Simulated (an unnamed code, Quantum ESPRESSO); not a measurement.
**BP (P6_3mc): modes at Γ and the response to a field**

Wanted: the vibrations of BP (P6_3mc) at Γ, by two programs.

Calculated with Quantum ESPRESSO 7.5; DFT LDA, scalar-relativistic, plane waves, JTH PAW pseudopotentials.

## 1. Starting point

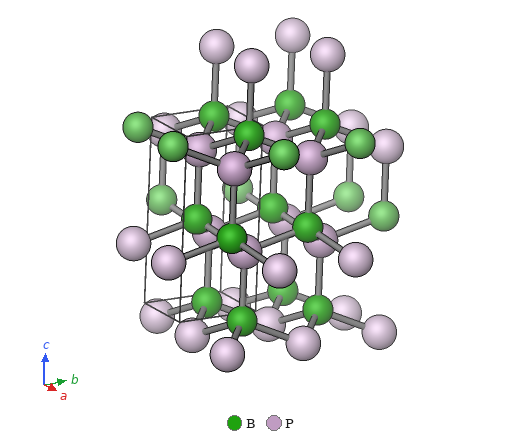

The starting structure, seen slightly off an axis (boron green, phosphorus pink). 2×2×1 cells are drawn. Some periodic images of atoms are drawn too.

## 2. A first look

A cheap run with smearing and empty bands tells whether the crystal has a gap, which decides between fixed occupations and smearing later on.

probe.in

```
 &control
    calculation='scf',
    prefix='x',
    outdir='./tmp',
    pseudo_dir='./pseudo',
    tprnfor=.true.,
    tstress=.true.,
    verbosity='high',
 /
 &system
    ibrav=0,
    nat=4,
    ntyp=2,
    ecutwfc=40.0,
    ecutrho=200.0,
    occupations='smearing',
    smearing='gaussian',
    degauss=0.01,
 /
 &electrons
    conv_thr=1.0d-07,
    mixing_beta=0.7,
    electron_maxstep=100,
 /
ATOMIC_SPECIES
 B      10.8100  B.upf
 P      30.9738  P.upf
CELL_PARAMETERS angstrom
     3.188315640    0.000000000    0.000000000
    -1.594157820    2.761162340    0.000000000
     0.000000000    0.000000000    5.290073530
ATOMIC_POSITIONS crystal
 B      0.666666670   0.333333330   0.500407340
 B      0.333333330   0.666666670   0.000407340
 P      0.666666670   0.333333330   0.874592660
 P      0.333333330   0.666666670   0.374592660
K_POINTS automatic
 6 6 4 0 0 0
```

Started as:

```sh
$ OMP_NUM_THREADS=1 mpirun -n 4 pw.x -nk 4 -in probe.in > probe.out
```

Log:

```text
[banners, grids, parts of the stress and lines that vanish by symmetry left out]
Program PWSCF v.7.5
     file B.upf: wavefunction(s)  2S 0S 2P 0P renormalized
     file P.upf: wavefunction(s)  0S 0P renormalized
[...]
kinetic-energy cutoff     =      40.0000  Ry
     charge density cutoff     =     200.0000  Ry
     scf convergence threshold =      1.0E-07
[...]
Exchange-correlation= SLA PW NOGX NOGC
                           (   1   4   0   0   0   0   0)
[...]
12 Sym. Ops. (no inversion) found ( 6 have fractional translation)
[...]
(     0          1          0      )
                  (     0          0          1      )
[...]
(  0.0000000  1.0000000  0.0000000 )
                  (  0.0000000  0.0000000  1.0000000 )
[...]
(     0         -1          0      )       (  0.0000000 )
[...]
(     0          0          1      )
[...]
( -0.8660254 -0.5000000  0.0000000 )
                  (  0.0000000  0.0000000  1.0000000 )
[...]
number of k points=    21  Gaussian smearing, width (Ry)=  0.0100
[...]
End of self-consistent calculation
[...]
the Fermi energy is     9.8432 ev
!    total energy              =    -128.60041569 Ry
[...]
convergence has been achieved in   6 iterations
[...]
atom    1 type  1   force =     0.00000000    0.00000000   -0.00071877
     atom    2 type  1   force =     0.00000000    0.00000000   -0.00071877
     atom    3 type  2   force =     0.00000000   -0.00000000    0.00071877
     atom    4 type  2   force =     0.00000000    0.00000000    0.00071877
[...]
Total force =     0.001438     Total SCF correction =     0.000008
[...]
total   stress  (Ry/bohr**3)                   (kbar)     P=      -48.46
[...]
XML data file, charge density, pseudopotentials, collected wavefunctions

   JOB DONE.
```

Elapsed: 2 s, on 4 MPI ranks of Arm Neoverse V2, shared host; 7.5 s of CPU time.

Numbers from this step:

* volume per atom: 11.64 Å³
* pressure: -4.846 GPa
* gap on the k-mesh: 0.9108 eV

A gap of 0.91 eV opens on this mesh, so the crystal is taken as an insulator; the start stands at -4.8 GPa.

## 3. Relaxing the cell and atoms

The harmonic expansion starts where the forces on the atoms vanish, and stress shifts the frequencies, so cell and atoms are relaxed with tight thresholds.

relax.in

```
 &control
    calculation='vc-relax',
    prefix='x',
    outdir='./tmp',
    pseudo_dir='./pseudo',
    tprnfor=.true.,
    tstress=.true.,
    forc_conv_thr=2.0d-05,
    etot_conv_thr=1.0d-07,
    nstep=40,
 /
 &system
    ibrav=0,
    nat=4,
    ntyp=2,
    ecutwfc=40.0,
    ecutrho=200.0,
    occupations='fixed',
    nbnd=10,
 /
 &electrons
    conv_thr=1.0d-11,
    mixing_beta=0.7,
    electron_maxstep=100,
 /
 &ions
 /
 &cell
    press_conv_thr=0.1,
 /
ATOMIC_SPECIES
 B      10.8100  B.upf
 P      30.9738  P.upf
CELL_PARAMETERS angstrom
     3.188315640    0.000000000    0.000000000
    -1.594157820    2.761162340    0.000000000
     0.000000000    0.000000000    5.290073530
ATOMIC_POSITIONS crystal
 B      0.666666670   0.333333330   0.500407340
 B      0.333333330   0.666666670   0.000407340
 P      0.666666670   0.333333330   0.874592660
 P      0.333333330   0.666666670   0.374592660
K_POINTS automatic
 9 9 4 0 0 0
```

Started as:

```sh
$ OMP_NUM_THREADS=1 mpirun -n 4 pw.x -nk 4 -in relax.in > relax.out
```

Log:

```text
[banners, grids, parts of the stress and lines that vanish by symmetry left out]
[banner, memory and clock lines left out]
Program PWSCF v.7.5

[...]
kinetic-energy cutoff     =      40.0000  Ry
     charge density cutoff     =     200.0000  Ry
     scf convergence threshold =      1.0E-11
[...]
energy convergence thresh.=      1.0E-07
     force convergence thresh. =      2.0E-05
     press convergence thresh. =      1.0E-01
     Exchange-correlation= SLA PW NOGX NOGC
                           (   1   4   0   0   0   0   0)
[...]
12 Sym. Ops. (no inversion) found ( 6 have fractional translation)
[...]
number of k points=    36
[...]
End of self-consistent calculation
[...]
highest occupied, lowest unoccupied level (ev):     9.3842   10.2978
!    total energy              =    -128.60191560 Ry
[...]
convergence has been achieved in  10 iterations
[...]
atom    1 type  1   force =     0.00000000    0.00000000   -0.00025592
     atom    2 type  1   force =     0.00000000    0.00000000   -0.00025592
     atom    3 type  2   force =     0.00000000    0.00000000    0.00025592
     atom    4 type  2   force =     0.00000000   -0.00000000    0.00025592
     Total force =     0.000512     Total SCF correction =     0.000000
[...]
total   stress  (Ry/bohr**3)                   (kbar)     P=      -49.26
[...]
number of bfgs steps    =   0
[...]
CELL_PARAMETERS (angstrom)
[...]
ATOMIC_POSITIONS (crystal)
B                0.6666666700        0.3333333300        0.5003817396
B                0.3333333300        0.6666666700        0.0003817396
P                0.6666666700        0.3333333300        0.8746182604
P                0.3333333300        0.6666666700        0.3746182604
[...]
New effective cutoffs (rho, wfc):  202.61   40.68
[...]
End of self-consistent calculation
[...]
highest occupied, lowest unoccupied level (ev):     9.7412   10.5507
!    total energy              =    -128.60344325 Ry
[...]
convergence has been achieved in   8 iterations
[...]
atom    1 type  1   force =     0.00000000    0.00000000    0.00045007
     atom    2 type  1   force =     0.00000000   -0.00000000    0.00045007
     atom    3 type  2   force =    -0.00000000   -0.00000000   -0.00045007
     atom    4 type  2   force =    -0.00000000   -0.00000000   -0.00045007
     Total force =     0.000900     Total SCF correction =     0.000000
[...]
total   stress  (Ry/bohr**3)                   (kbar)     P=       -7.31
[...]
number of bfgs steps    =   1
[...]
CELL_PARAMETERS (angstrom)
[...]
ATOMIC_POSITIONS (crystal)
[...]
New effective cutoffs (rho, wfc):  203.20   40.80
[...]
End of self-consistent calculation
[...]
highest occupied, lowest unoccupied level (ev):     9.8061   10.5916
!    total energy              =    -128.60347561 Ry
[...]
convergence has been achieved in   8 iterations
[...]
atom    1 type  1   force =    -0.00000000   -0.00000000    0.00015255
     atom    2 type  1   force =     0.00000000    0.00000000    0.00015255
     atom    3 type  2   force =    -0.00000000   -0.00000000   -0.00015255
     atom    4 type  2   force =     0.00000000    0.00000000   -0.00015255
     Total force =     0.000305     Total SCF correction =     0.000000
[...]
total   stress  (Ry/bohr**3)                   (kbar)     P=        0.30
[...]
number of bfgs steps    =   2
[...]
CELL_PARAMETERS (angstrom)
[...]
ATOMIC_POSITIONS (crystal)
[...]
New effective cutoffs (rho, wfc):  203.18   40.79
[...]
End of self-consistent calculation
[...]
highest occupied, lowest unoccupied level (ev):     9.8045   10.5891
!    total energy              =    -128.60347579 Ry
[...]
convergence has been achieved in   5 iterations
[...]
atom    1 type  1   force =    -0.00000000   -0.00000000    0.00006960
     atom    2 type  1   force =     0.00000000    0.00000000    0.00006960
     atom    3 type  2   force =    -0.00000000   -0.00000000   -0.00006960
     atom    4 type  2   force =     0.00000000    0.00000000   -0.00006960
     Total force =     0.000139     Total SCF correction =     0.000000
[...]
total   stress  (Ry/bohr**3)                   (kbar)     P=        0.02
[...]
number of bfgs steps    =   3
[...]
CELL_PARAMETERS (angstrom)
[...]
ATOMIC_POSITIONS (crystal)
[...]
New effective cutoffs (rho, wfc):  203.17   40.79
[...]
End of self-consistent calculation
[...]
highest occupied, lowest unoccupied level (ev):     9.8048   10.5883
!    total energy              =    -128.60347582 Ry
[...]
convergence has been achieved in   5 iterations
[...]
atom    1 type  1   force =     0.00000000    0.00000000    0.00000619
     atom    2 type  1   force =     0.00000000    0.00000000    0.00000619
     atom    3 type  2   force =    -0.00000000   -0.00000000   -0.00000619
     atom    4 type  2   force =     0.00000000   -0.00000000   -0.00000619
     Total force =     0.000012     Total SCF correction =     0.000000
[...]
total   stress  (Ry/bohr**3)                   (kbar)     P=       -0.02
[...]
bfgs converged in   5 scf cycles and   4 bfgs steps
[...]
End of BFGS Geometry Optimization
     Final enthalpy           =    -128.6034758221 Ry
     File ./tmp/x.bfgs deleted, as requested
[...]
CELL_PARAMETERS (angstrom)
[...]
ATOMIC_POSITIONS (crystal)
[...]
P                0.6666666700        0.3333333300        0.8745405849
P                0.3333333300        0.6666666700        0.3745405849
[...]
Final scf calculation at the relaxed structure.
[...]
kinetic-energy cutoff     =      40.0000  Ry
     charge density cutoff     =     200.0000  Ry
     scf convergence threshold =      1.8E-13
[...]
press convergence thresh. =      1.0E-01
     Exchange-correlation= SLA PW NOGX NOGC
                           (   1   4   0   0   0   0   0)
[...]
12 Sym. Ops. (no inversion) found ( 6 have fractional translation)
[...]
number of k points=    36
[...]
c_bands:  1 eigenvalues not converged
[...]
c_bands:  1 eigenvalues not converged
[...]
End of self-consistent calculation
[...]
highest occupied, lowest unoccupied level (ev):     9.8050   10.5888
!    total energy              =    -128.60332048 Ry
[...]
convergence has been achieved in  11 iterations
[...]
atom    1 type  1   force =     0.00000000    0.00000000    0.00000907
     atom    2 type  1   force =     0.00000000   -0.00000000    0.00000907
     atom    3 type  2   force =    -0.00000000   -0.00000000   -0.00000907
     atom    4 type  2   force =     0.00000000   -0.00000000   -0.00000907
     Total force =     0.000018     Total SCF correction =     0.000000
[...]
total   stress  (Ry/bohr**3)                   (kbar)     P=       -0.15
[...]
XML data file, charge density, pseudopotentials, collected wavefunctions
```

It took 11 s on 4 MPI ranks.

Step by step:

```
step  energy less that of the first step (eV)  largest force (eV/Å)  pressure (GPa)  volume (Å³)
   1                                   0.0000                0.0066           -4.93        46.57
   2                                  -0.0208                0.0116           -0.73        45.41
   3                                  -0.0212                0.0039            0.03        45.21
   4                                  -0.0212                0.0018            0.00        45.22
   5                                  -0.0212                0.0002            0.00        45.22
   6                                  -0.0191                0.0002           -0.01        45.22
```

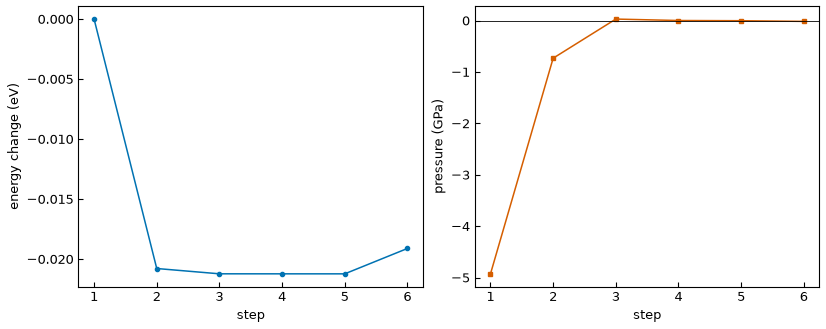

Energy and pressure along the relaxation.

```
conventional cell, symmetrised  before  after  change
                         a (Å)   3.188  3.157  -1.0 %
                         b (Å)   3.188  3.157  -1.0 %
                         c (Å)   5.290  5.239  -1.0 %
              volume (Å³/atom)   11.64  11.31  -2.9 %
```

The last row of the table of steps is pw.x's closing run on a basis chosen anew for the final cell, so its energy can jump.

This step gave:

```
volume per atom   : 11.31 Å³
pressure          : -0.01467 GPa
gap on the k-mesh : 0.7838 eV
```

The volume changes by -2.9 % from the cell with which this run began.

## 4. Ground state

Perturbation theory inherits every error of the wavefunctions, so the threshold is set near the limit of the arithmetic. With a gap, occupations are fixed, which also allows the response to an electric field.

scf.in

```
 &control
    calculation='scf',
    prefix='x',
    outdir='./tmp',
    pseudo_dir='./pseudo',
    tprnfor=.true.,
    tstress=.true.,
 /
 &system
    ibrav=0,
    nat=4,
    ntyp=2,
    ecutwfc=40.0,
    ecutrho=200.0,
    occupations='fixed',
    nbnd=10,
 /
 &electrons
    conv_thr=1.0d-12,
    mixing_beta=0.7,
    electron_maxstep=100,
 /
ATOMIC_SPECIES
 B      10.8100  B.upf
 P      30.9738  P.upf
CELL_PARAMETERS angstrom
     3.157216302    0.000000000    0.000000000
    -1.578608151    2.734229523    0.000000000
     0.000000000    0.000000000    5.238578734
ATOMIC_POSITIONS crystal
 B      0.666666667   0.333333333   0.500459415
 B      0.333333333   0.666666667   0.000459415
 P      0.666666667   0.333333333   0.874540585
 P      0.333333333   0.666666667   0.374540585
K_POINTS automatic
 9 9 4 0 0 0
```

Started as:

```sh
$ OMP_NUM_THREADS=1 mpirun -n 4 pw.x -nk 4 -in scf.in > scf.out
```

Log:

```text
[banners, grids, parts of the stress and lines that vanish by symmetry left out]
[banner, memory and clock lines left out]
Program PWSCF v.7.5

[...]
kinetic-energy cutoff     =      40.0000  Ry
     charge density cutoff     =     200.0000  Ry
     scf convergence threshold =      1.0E-12
[...]
Exchange-correlation= SLA PW NOGX NOGC
                           (   1   4   0   0   0   0   0)
[...]
12 Sym. Ops. (no inversion) found ( 6 have fractional translation)
[...]
number of k points=    36
[...]
End of self-consistent calculation
[...]
highest occupied, lowest unoccupied level (ev):     9.8050   10.5888
!    total energy              =    -128.60332048 Ry
[...]
convergence has been achieved in  11 iterations
[...]
atom    1 type  1   force =     0.00000000   -0.00000000    0.00000908
     atom    2 type  1   force =     0.00000000    0.00000000    0.00000908
     atom    3 type  2   force =     0.00000000    0.00000000   -0.00000908
     atom    4 type  2   force =    -0.00000000   -0.00000000   -0.00000908
     Total force =     0.000018     Total SCF correction =     0.000000
[...]
total   stress  (Ry/bohr**3)                   (kbar)     P=       -0.15
[...]
XML data file, charge density, pseudopotentials, collected wavefunctions
```

Run time: 3 s. Hardware: 4 MPI ranks.

The cell stands at -0.015 GPa, close enough for phonons.

(Continued in part 2 of 4.)

[Host names and launcher messages were left out of these logs when they were recorded.]

[Logs are printed without paths, hosts, clocks, repeated set-up lines and the standing remarks that a program may print on its own settings, such as how far it seeks lower states.]

[Hosts, paths, dates, database ids (printed as entryN), source tags and the programs' standing remarks are cut or masked in the printed files.]
